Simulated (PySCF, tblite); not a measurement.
# C9H21ClS2Si: NMR shifts

Wanted: NMR shifts for C9H21ClS2Si (`CCCCS[Si](C)(Cl)SCCCC`).

Computed with tblite 0.8.0 and PySCF 2.14.0 and routines of our own; the level stands in each step. Atoms count from 0.

**What was measured.**

U. Herzog, Habilitationsschrift, TU Bergakademie Freiberg, 2002/2003 reports, for a solution: ²⁹Si shift of Si5 against TMS 30.2 ppm.

How close the calculation comes is told below.

### 1 The starting structure

34 atoms, charge 0, multiplicity 1; geometry from: force field, distance geometry or constructed start.

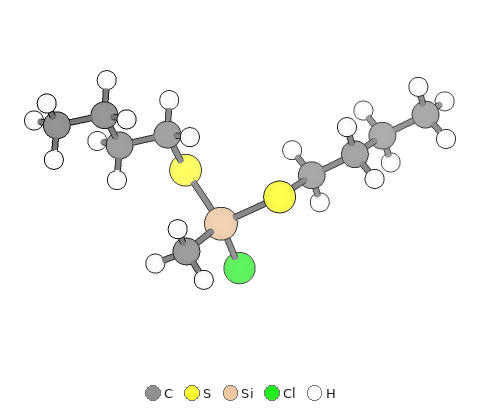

The starting geometry (carbon grey, sulfur yellow, silicon light orange, chlorine green, hydrogen white).

### 2 Optimising the geometry with GFN2-xTB

What the job is given:

```
{"job": {"kind": "relax", "xc": "GFN2-xTB", "basis": "xTB"}, "charge": 0, "multiplicity": 1}
C      5.810100     0.983400     1.487600
C      4.735200     0.905700     0.402100
C      3.646400    -0.099200     0.780200
C      2.575700    -0.164400    -0.321000
S      1.288800    -1.364300     0.159200
Si    -0.108400    -1.288300    -1.473300
C     -1.415500    -2.550700    -1.226400
Cl     0.889200    -1.648000    -3.221400
S     -0.947000     0.678400    -1.549500
C     -1.899400     0.859000    -0.008300
C     -3.375800     0.539100    -0.238300
C     -4.174500     0.700800     1.058800
C     -5.648300     0.390900     0.853600
H      6.287500     0.012700     1.638600
H      6.576500     1.710200     1.204100
H      5.372700     1.309600     2.448400
H      4.301600     1.899000     0.260200
H      5.205900     0.605000    -0.538300
H      3.184200     0.207800     1.732700
H      4.095300    -1.084700     0.934600
H      2.123400     0.822500    -0.456800
H      3.034600    -0.477700    -1.259500
H     -0.997700    -3.561200    -1.234800
H     -1.927500    -2.432700    -0.262800
H     -2.178000    -2.496500    -2.005600
H     -1.484000     0.234600     0.788400
H     -1.794100     1.903500     0.314100
H     -3.494300    -0.485000    -0.601900
H     -3.788400     1.209700    -1.002700
H     -4.070600     1.729000     1.435600
H     -3.766100     0.036000     1.828900
H     -5.784100    -0.639100     0.506000
H     -6.197000     0.512600     1.784500
H     -6.084200     1.060200     0.108800
```

The run is started by

```console
$ OMP_NUM_THREADS=2 python large_run.py task.json out
```

The driver reads the jobs from task.json and runs them one after another.

The log of the run:

```text
step      E/eV     max force
  0   -1165.75656    1.711
  1   -1165.82438    0.537
  2   -1165.84159    0.341
  3   -1165.85203    0.206
  4   -1165.85734    0.209
  5   -1165.86248    0.148
  6   -1165.86643    0.156
  7   -1165.86985    0.180
  8   -1165.87262    0.163
  9   -1165.87519    0.108
 10   -1165.87740    0.096
 11   -1165.87833    0.075
 12   -1165.87972    0.073
 13   -1165.88026    0.055
 14   -1165.88113    0.053
 15   -1165.88186    0.089
 16   -1165.88275    0.106
 17   -1165.88351    0.071
 18   -1165.88425    0.079
 19   -1165.88504    0.084
 20   -1165.88597    0.111
 21   -1165.88691    0.104
 22   -1165.88770    0.052
 23   -1165.88826    0.045
 24   -1165.88867    0.047
 25   -1165.88903    0.053
 26   -1165.88940    0.044
 27   -1165.88981    0.045
 28   -1165.89021    0.041
 29   -1165.89053    0.046
 30   -1165.89078    0.051
 31   -1165.89105    0.045
 32   -1165.89137    0.032
 33   -1165.89170    0.031
 34   -1165.89196    0.036
 35   -1165.89216    0.038
 36   -1165.89236    0.031
 37   -1165.89257    0.028
 38   -1165.89275    0.024
 39   -1165.89288    0.020
```

The steps of the relaxation:

```tsv
step	energy from step 0 (eV)	largest force (eV/Å)
0	0.0000	1.7103
1	-0.0678	0.5363
2	-0.0850	0.3412
3	-0.0955	0.2062
4	-0.1008	0.2094
5	-0.1059	0.1482
6	-0.1099	0.1555
7	-0.1133	0.1807
8	-0.1161	0.1627
10	-0.1208	0.0957
12	-0.1232	0.0736
15	-0.1253	0.0894
17	-0.1269	0.0711
20	-0.1294	0.1114
22	-0.1311	0.0520
25	-0.1325	0.0527
27	-0.1332	0.0451
30	-0.1342	0.0515
32	-0.1348	0.0318
35	-0.1356	0.0380
36	-0.1358	0.0305
37	-0.1360	0.0290
38	-0.1362	0.0236
39	-0.1363	0.0193
```

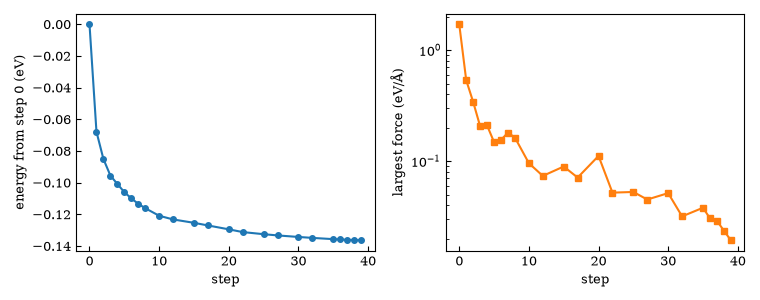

Energy and force, step by step.

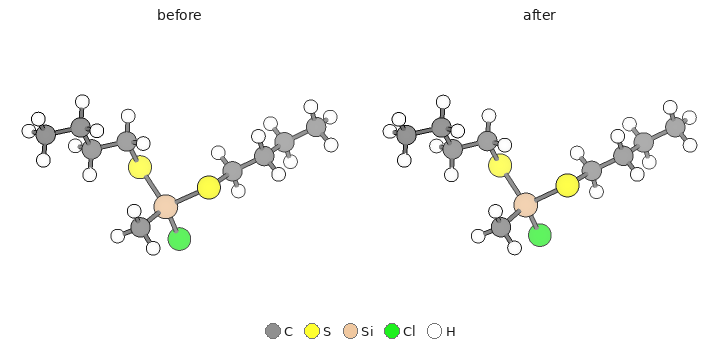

The geometry before (left) and after (right).

Close pairs (by a distance rule), those that changed most:

```tsv
bond	before (Å)	after (Å)	change (Å)
Si5–C6	1.834	1.895	+0.061
Si5–S8	2.139	2.162	+0.023
Si5–Cl7	2.045	2.024	-0.021
C2–C3	1.537	1.518	-0.019
C0–H15	1.105	1.088	-0.017
S8–C9	1.821	1.836	+0.016
C6–H23	1.098	1.086	-0.012
C3–S4	1.824	1.836	+0.012
```

The next job starts from the end point, and lists it.

### 3 Geometry optimisation at PBE0-D3(BJ)/def2-SVP

What the job is given:

```
{"job": {"xc": "PBE0", "basis": "def2-SVP", "d3": "d3bj", "grid": 1, "kind": "geom"}, "charge": 0, "multiplicity": 1}
C      5.777534     0.978179     1.467986
C      4.701591     0.893730     0.393153
C      3.605926    -0.096440     0.780939
C      2.528831    -0.174383    -0.285616
S      1.207117    -1.330883     0.248671
Si    -0.109427    -1.216126    -1.460941
C     -1.407989    -2.570617    -1.195969
Cl     0.917237    -1.484640    -3.183976
S     -0.922895     0.783328    -1.583692
C     -1.873869     0.875465    -0.015484
C     -3.337997     0.533997    -0.231495
C     -4.141519     0.692493     1.057829
C     -5.616927     0.382339     0.840309
H      6.246056     0.007747     1.615475
H      6.545784     1.691751     1.181304
H      5.345654     1.297444     2.413891
H      4.257911     1.880574     0.242029
H      5.151952     0.582882    -0.552370
H      3.152240     0.208291     1.726374
H      4.038403    -1.088814     0.924688
H      2.069275     0.800209    -0.454069
H      2.933312    -0.551276    -1.224907
H     -0.941782    -3.550139    -1.230724
H     -1.885157    -2.470156    -0.226101
H     -2.175482    -2.534638    -1.962783
H     -1.403839     0.210465     0.708711
H     -1.766266     1.904883     0.324819
H     -3.427765    -0.491751    -0.594984
H     -3.744703     1.196240    -0.998658
H     -4.036315     1.716518     1.422150
H     -3.735710     0.024684     1.821130
H     -5.746863    -0.640694     0.494678
H     -6.171070     0.505156     1.767337
H     -6.041318     1.051935     0.095848
```

The log of the run:

```text
step   0  E = -1900.13075075  max force = 0.029613
step   1  E = -1900.13644572  max force = 0.002700
step   2  E = -1900.13686080  max force = 0.001123
step   3  E = -1900.13696747  max force = 0.000367
step   4  E = -1900.13699560  max force = 0.000387
step   5  E = -1900.13703188  max force = 0.000457
step   6  E = -1900.13705404  max force = 0.000354
step   7  E = -1900.13706355  max force = 0.000177
optimisation converged
```

Run time: 4 min. Hardware: 2 threads of Arm Neoverse V1, shared host; peak memory 1.7 GiB.

Step by step:

```tsv
step	energy from step 0 (eV)	largest force component (eV/Å)
0	0.0000	1.5228
1	-0.1550	0.1388
2	-0.1663	0.0577
3	-0.1692	0.0189
4	-0.1699	0.0199
5	-0.1709	0.0235
6	-0.1715	0.0182
7	-0.1718	0.0091
```

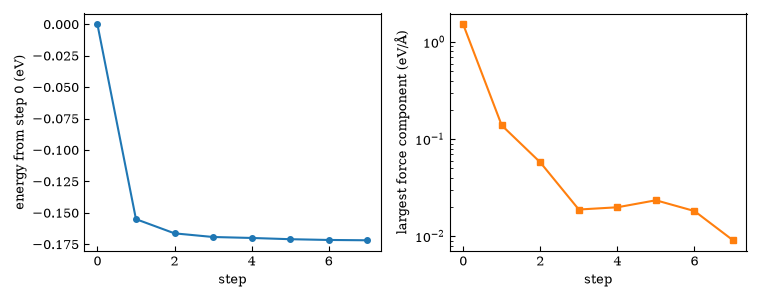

Energy and largest force along the relaxation.

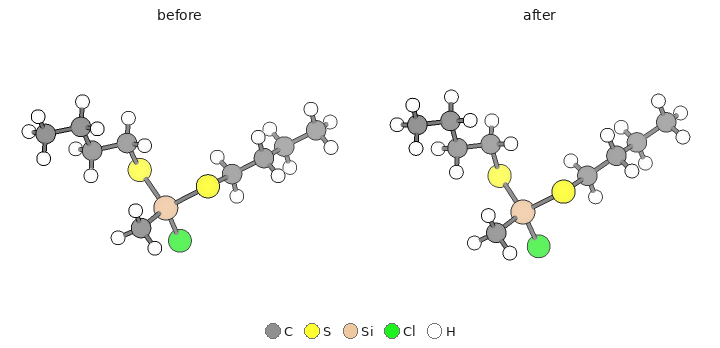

Before and after, at one scale.

Distances of close pairs at the start and the end, largest changes first:

```tsv
bond	before (Å)	after (Å)	change (Å)
Si5–Cl7	2.024	2.076	+0.052
Si5–C6	1.895	1.861	-0.034
S4–Si5	2.161	2.130	-0.031
Si5–S8	2.162	2.139	-0.024
C6–H22	1.085	1.100	+0.015
C6–H23	1.086	1.100	+0.015
C6–H24	1.086	1.100	+0.015
C12–H31	1.088	1.102	+0.014
```

The final coordinates are the input of the step that follows.

```tsv
at the end point	value
point group (found at 0.08 Å tolerance)	C1
rotational constants (GHz, main isotopes)	0.502, 0.246, 0.192
dipole moment (D)	2.28
```

### 4 NMR shifts: GIAO PBE0/pcSseg-2

What the job is given:

```
{"job": {"kind": "nmr", "xc": "PBE0", "basis": "pcSseg-2", "pop": true}, "charge": 0, "multiplicity": 1}
C      5.348194     1.092282     1.670827
C      4.383250     0.878961     0.515804
C      3.294904    -0.141529     0.825580
C      2.348001    -0.338460    -0.343728
S      1.064668    -1.583035     0.067500
Si    -0.176015    -1.387593    -1.652217
C     -1.510949    -2.677358    -1.522487
Cl     0.913217    -1.721649    -3.387287
S     -0.834637     0.631169    -1.905371
C     -1.611327     0.934249    -0.272310
C     -3.083526     0.567889    -0.216248
C     -3.709971     0.861659     1.140907
C     -5.180952     0.484399     1.209347
H      5.860906     0.155375     1.941275
H      6.121112     1.833988     1.419327
H      4.822441     1.450875     2.570213
H      3.911289     1.838990     0.242071
H      4.940602     0.553452    -0.380051
H      2.720685     0.182101     1.711162
H      3.755244    -1.108187     1.094568
H      1.841930     0.603121    -0.609111
H      2.888507    -0.689201    -1.236349
H     -1.062135    -3.682117    -1.530743
H     -2.082705    -2.555971    -0.590208
H     -2.200592    -2.587260    -2.374732
H     -1.028731     0.397130     0.494707
H     -1.470147     2.010510    -0.087700
H     -3.205683    -0.502123    -0.455424
H     -3.624423     1.114022    -1.007933
H     -3.588582     1.934514     1.373152
H     -3.149424     0.320799     1.923934
H     -5.326359    -0.590160     1.013550
H     -5.610522     0.703246     2.198399
H     -5.770059     1.037001     0.460123
```

With the program's defaults for keys left out, this is: GIAO PBE0/pcSseg-2 NMR shielding, non-relativistic, gas phase.

The log of the run:

```text
start: PBE on a coarse grid of 28056 points
cycle   1  E = -1900.6025289814  dE =  6.380e-01  |g| = 9.091e-01  |ddm| = 4.111e+00
cycle   2  E = -1900.2837732466  dE =  3.188e-01  |g| = 1.410e+00  |ddm| = 1.908e+00
cycle   3  E = -1900.8142056186  dE = -5.304e-01  |g| = 1.807e-01  |ddm| = 1.326e+00
cycle   4  E = -1900.8219350731  dE = -7.729e-03  |g| = 8.140e-02  |ddm| = 3.820e-01
cycle   5  E = -1900.8234346336  dE = -1.500e-03  |g| = 2.760e-02  |ddm| = 1.297e-01
cycle   6  E = -1900.8236196200  dE = -1.850e-04  |g| = 6.777e-03  |ddm| = 3.750e-02
final grid: 238409 points
cycle   7  E = -1901.0459720724  dE = -1.077e-02  |g| = 4.570e-02  |ddm| = 3.905e-01
cycle   8  E = -1901.0457050454  dE =  2.670e-04  |g| = 5.392e-02  |ddm| = 9.692e-02
cycle   9  E = -1901.0464440967  dE = -7.391e-04  |g| = 5.887e-03  |ddm| = 6.640e-02
cycle  10  E = -1901.0464539773  dE = -9.881e-06  |g| = 2.584e-03  |ddm| = 1.118e-02
cycle  11  E = -1901.0464555517  dE = -1.574e-06  |g| = 6.379e-04  |ddm| = 3.592e-03
cycle  12  E = -1901.0464542476  dE =  1.304e-06  |g| = 1.702e-04  |ddm| = 1.046e-03
cycle  13  E = -1901.0464524626  dE =  1.785e-06  |g| = 5.092e-05  |ddm| = 2.532e-04
converged SCF energy = -1901.0464524626

GIAO shielding tensors (ppm)
atom      isotropic    diamagn.    paramagn.     s11        s22        s33       span
  0 C      167.420     229.768     -62.347    155.596    160.317    186.348     30.752
  1 C      155.892     243.030     -87.138    142.951    152.882    171.844     28.893
  2 C      146.024     246.672    -100.647    124.201    139.810    174.061     49.859
  3 C      148.965     251.433    -102.468    125.278    151.022    170.595     45.317
  4 S      594.898    1064.422    -469.524    492.967    510.104    781.622    288.656
  5 Si     293.561     882.576    -589.015    242.496    313.710    324.477     81.981
  6 C      175.041     249.982     -74.941    166.585    170.049    188.490     21.905
  7 Cl     872.537    1151.420    -278.883    757.584    858.705   1001.321    243.738
  8 S      585.306    1063.342    -478.036    453.363    507.501    795.055    341.692
  9 C      148.914     252.794    -103.879    124.023    148.389    174.331     50.309
 10 C      141.296     245.654    -104.358    114.148    134.766    174.975     60.827
 11 C      156.406     247.644     -91.238    144.312    152.984    171.922     27.610
 12 C      167.463     229.494     -62.032    155.635    160.484    186.269     30.633
 13 H       30.346      23.719       6.627     26.058     28.615     36.366     10.308
 14 H       30.047      22.145       7.903     25.319     27.196     37.627     12.308
 15 H       30.364      26.761       3.602     26.030     28.972     36.089     10.059
 16 H       29.913      33.607      -3.695     24.355     31.409     33.974      9.618
 17 H       29.903      29.491       0.412     24.349     31.059     34.300      9.951
 18 H       29.765      37.098      -7.333     24.378     31.863     33.053      8.675
 19 H       29.683      33.656      -3.974     24.121     31.206     33.722      9.601
 20 H       28.447      38.658     -10.211     21.274     31.060     33.008     11.734
 21 H       28.546      35.451      -6.904     21.443     31.139     33.058     11.616
 22 H       30.412      30.085       0.327     25.885     28.324     37.025     11.140
 23 H       30.664      34.794      -4.130     26.426     29.596     35.970      9.544
 24 H       30.555      30.174       0.381     27.205     27.687     36.773      9.568
 25 H       28.449      39.793     -11.344     21.877     30.415     33.055     11.178
 26 H       28.879      36.960      -8.081     22.417     29.148     35.071     12.654
 27 H       30.008      36.372      -6.364     24.025     31.250     34.750     10.725
 28 H       29.713      32.639      -2.926     24.793     30.893     33.453      8.660
 29 H       30.060      32.066      -2.006     24.744     30.504     34.931     10.187
 30 H       30.016      35.518      -5.502     24.706     31.415     33.928      9.222
 31 H       30.437      25.960       4.477     25.953     29.607     35.751      9.798
 32 H       30.090      23.185       6.904     25.374     27.145     37.749     12.374
 33 H       30.393      23.539       6.854     26.185     28.500     36.495     10.310
```

It took 2 min on 2 threads of Arm Neoverse V1, shared host; peak memory 2.2 GiB.

The references, computed at this level on geometries of the same kind, shield at (ppm): ¹H TMS 31.25, ¹³C TMS 184.1, ²⁹Si TMS 341.3, ³³S CS2 503, ³⁵Cl HCl 941. Their shielding less the atom's gives the shift. The references are single molecules in the gas phase. Atoms listed in one row are averaged.

```tsv
atoms	environment	σ (ppm)	δ (ppm)	measured
C2, C10	sp3 CH2	143.7	40.5	–
C3, C9	sp3 CH2 bonded to S	148.9	35.2	–
C1, C11	sp3 CH2	156.1	28.0	–
C0, C12	methyl carbon	167.4	16.7	–
C6	methyl carbon bonded to Si	175.0	9.1	–
H20, H25	hydrogen on an sp3 CH2 bonded to S	28.45	2.80	–
H21, H26	hydrogen on an sp3 CH2 bonded to S	28.71	2.53	–
H19, H28	hydrogen on an sp3 CH2	29.70	1.55	–
H18, H27	hydrogen on an sp3 CH2	29.89	1.36	–
H16, H30	hydrogen on an sp3 CH2	29.96	1.28	–
H17, H29	hydrogen on an sp3 CH2	29.98	1.26	–
H13, H14, H15, H31, H32, H33	hydrogen on a methyl carbon	30.28	0.97	–
H22, H23, H24	hydrogen on a methyl carbon bonded to Si	30.54	0.70	–
S4, S8	sulfur bonded to C, Si	590	-87	–
Si5	silicon bonded to C, Cl, 2 S	293.6	47.7	30.2
Cl7	chlorine bonded to Si	873	68	–
```

Sources of the measured values: solution; U. Herzog, Habilitationsschrift, TU Bergakademie Freiberg, 2002/2003, against TMS.

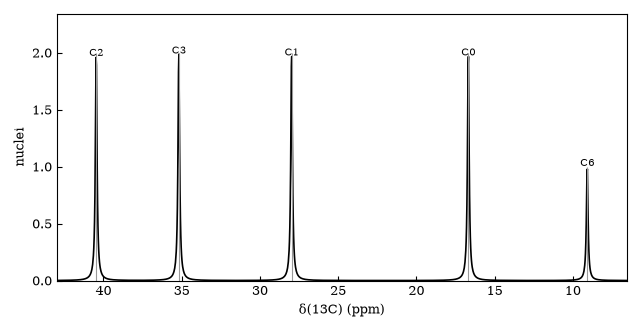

¹³C lines at the computed shifts, without couplings. Lines are broadened to a width of 0.13 ppm (Lorentzian).

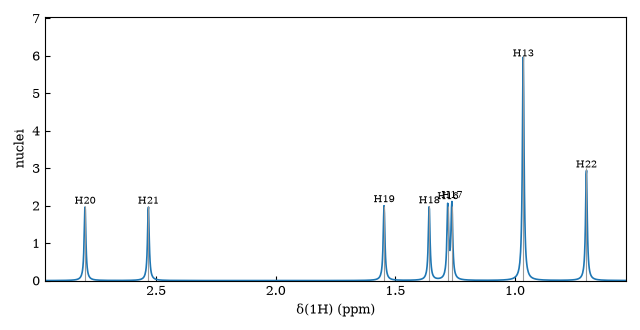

¹H lines at the computed shifts, without couplings. Lines are broadened to a width of 0.01 ppm (Lorentzian).

Charges from the same density, by scheme (e):

```tsv
atoms	Mulliken	IAO	Hirshfeld	ESP fit
C0, C12	-0.06	-0.42	-0.12	-0.39
C1, C11	-0.05	-0.25	-0.07	0.14
C2, C10	-0.04	-0.25	-0.08	0.06
C3, C9	-0.09	-0.33	-0.08	-0.04
S4, S8	-0.18	-0.19	-0.07	-0.27
Si5	0.43	0.92	0.32	0.48
C6	-0.26	-0.74	-0.22	-0.80
Cl7	-0.27	-0.33	-0.13	-0.15
```

Hirshfeld charges:

C0 -0.12; C1 -0.07; C2 -0.08; C3 -0.08; S4 -0.07; Si5 0.32; C6 -0.22; Cl7 -0.13; S8 -0.07; C9 -0.08; C10 -0.08; C11 -0.07; C12 -0.12; H13 0.04; H14 0.04; H15 0.04; H16 0.04; H17 0.04; H18 0.04; H19 0.04; H20 0.03; H21 0.04; H22 0.05; H23 0.05; H24 0.05; H25 0.03; H26 0.05; H27 0.04; H28 0.04; H29 0.04; H30 0.04; H31 0.04; H32 0.04; H33 0.04

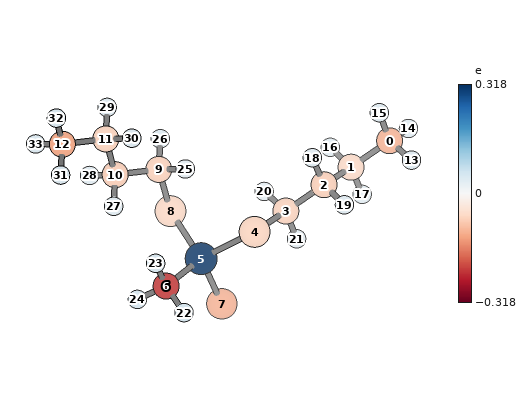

Hirshfeld charges, as colours on the atoms.

Mayer bond orders: C0–C1 0.97, C1–C2 0.94, C2–C3 0.89, C3–S4 0.89, S4–Si5 1.11, Si5–C6 0.90, Si5–Cl7 0.99, Si5–S8 1.21, S8–C9 0.90, C9–C10 0.88, C10–C11 0.94, C11–C12 0.97.

### 5 NMR shifts: GIAO KT3/pcSseg-2

The job, as its differences from that of step 4:

```diff
@@ -1,2 +1,2 @@
-{"job": {"kind": "nmr", "xc": "PBE0", "basis": "pcSseg-2", "pop": true}, "charge": 0, "multiplicity": 1}
+{"job": {"kind": "nmr", "xc": "KT3", "basis": "pcSseg-2", "pop": false}, "charge": 0, "multiplicity": 1}
 C      5.348194     1.092282     1.670827
```

With the program's defaults for keys left out, this is: GIAO KT3/pcSseg-2 NMR shielding, non-relativistic, gas phase.

The log of the run:

```text
start: PBE on a coarse grid of 28056 points
cycle   1  E = -1900.6027389278  dE =  6.378e-01  |g| = 9.093e-01  |ddm| = 4.111e+00
cycle   2  E = -1900.2840889209  dE =  3.187e-01  |g| = 1.410e+00  |ddm| = 1.906e+00
cycle   3  E = -1900.8144111547  dE = -5.303e-01  |g| = 1.809e-01  |ddm| = 1.325e+00
cycle   4  E = -1900.8221345374  dE = -7.723e-03  |g| = 8.161e-02  |ddm| = 3.823e-01
cycle   5  E = -1900.8236428748  dE = -1.508e-03  |g| = 2.777e-02  |ddm| = 1.303e-01
cycle   6  E = -1900.8238282454  dE = -1.854e-04  |g| = 6.819e-03  |ddm| = 3.768e-02
final grid: 238409 points
cycle   7  E = -1918.9057667859  dE = -5.936e-02  |g| = 2.976e-01  |ddm| = 1.842e+00
cycle   8  E = -1918.9057709345  dE = -4.149e-06  |g| = 1.851e-01  |ddm| = 3.138e-01
cycle   9  E = -1918.9092356305  dE = -3.465e-03  |g| = 7.171e-02  |ddm| = 2.504e-01
cycle  10  E = -1918.9106501876  dE = -1.415e-03  |g| = 1.211e-02  |ddm| = 9.432e-02
cycle  11  E = -1918.9106903140  dE = -4.013e-05  |g| = 2.853e-03  |ddm| = 1.933e-02
cycle  12  E = -1918.9106926129  dE = -2.299e-06  |g| = 1.494e-03  |ddm| = 4.979e-03
cycle  13  E = -1918.9106918968  dE =  7.162e-07  |g| = 2.690e-04  |ddm| = 1.864e-03
cycle  14  E = -1918.9106907228  dE =  1.174e-06  |g| = 1.347e-04  |ddm| = 5.162e-04
cycle  15  E = -1918.9106913758  dE = -6.530e-07  |g| = 1.979e-05  |ddm| = 1.898e-04
converged SCF energy = -1918.9106913758

GIAO shielding tensors (ppm)
atom      isotropic    diamagn.    paramagn.     s11        s22        s33       span
  0 C      163.704     229.735     -66.031    151.510    155.978    183.624     32.113
  1 C      151.311     244.042     -92.731    137.756    148.753    167.424     29.668
  2 C      141.976     249.133    -107.157    120.005    136.129    169.795     49.790
  3 C      144.248     252.321    -108.073    120.512    145.860    166.371     45.858
  4 S      591.341    1067.347    -476.007    498.179    510.911    764.933    266.754
  5 Si     315.587     885.110    -569.523    267.956    334.242    344.563     76.607
  6 C      171.679     249.053     -77.374    162.964    166.475    185.599     22.634
  7 Cl     864.739    1153.682    -288.943    746.891    849.279    998.046    251.155
  8 S      581.125    1065.928    -484.804    456.397    504.751    782.226    325.829
  9 C      144.096     254.445    -110.350    118.560    143.584    170.143     51.583
 10 C      137.408     247.933    -110.524    110.245    131.126    170.853     60.608
 11 C      151.920     248.705     -96.785    139.273    148.911    167.576     28.303
 12 C      163.757     229.546     -65.790    151.578    156.147    183.545     31.967
 13 H       30.432      22.825       7.607     26.417     28.748     36.131      9.714
 14 H       30.093      20.120       9.972     25.592     27.406     37.279     11.687
 15 H       30.448      27.612       2.836     26.388     29.093     35.862      9.474
 16 H       29.945      35.173      -5.229     24.675     31.483     33.676      9.001
 17 H       29.938      28.882       1.056     24.671     31.143     34.000      9.329
 18 H       29.811      39.189      -9.378     24.777     31.763     32.894      8.117
 19 H       29.726      33.266      -3.540     24.497     31.186     33.494      8.997
 20 H       28.439      40.147     -11.708     21.606     30.903     32.807     11.201
 21 H       28.527      35.235      -6.708     21.728     30.910     32.945     11.217
 22 H       30.484      30.018       0.466     26.146     28.528     36.778     10.631
 23 H       30.744      35.300      -4.556     26.702     29.744     35.785      9.083
 24 H       30.663      30.103       0.561     27.485     27.963     36.542      9.057
 25 H       28.441      41.839     -13.397     22.165     30.399     32.760     10.595
 26 H       28.883      37.444      -8.561     22.656     29.192     34.801     12.145
 27 H       30.065      37.497      -7.432     24.469     31.090     34.637     10.168
 28 H       29.797      32.062      -2.265     25.224     30.906     33.263      8.039
 29 H       30.102      32.260      -2.158     25.075     30.605     34.624      9.549
 30 H       30.053      37.421      -7.368     25.023     31.503     33.631      8.608
 31 H       30.520      26.361       4.159     26.314     29.717     35.530      9.215
 32 H       30.134      21.760       8.375     25.641     27.357     37.405     11.764
 33 H       30.482      22.644       7.838     26.545     28.644     36.257      9.713
```

Run time: 51 s. Hardware: 2 threads of Arm Neoverse V1, shared host; peak memory 1.3 GiB.

[end of part 1 of 2]
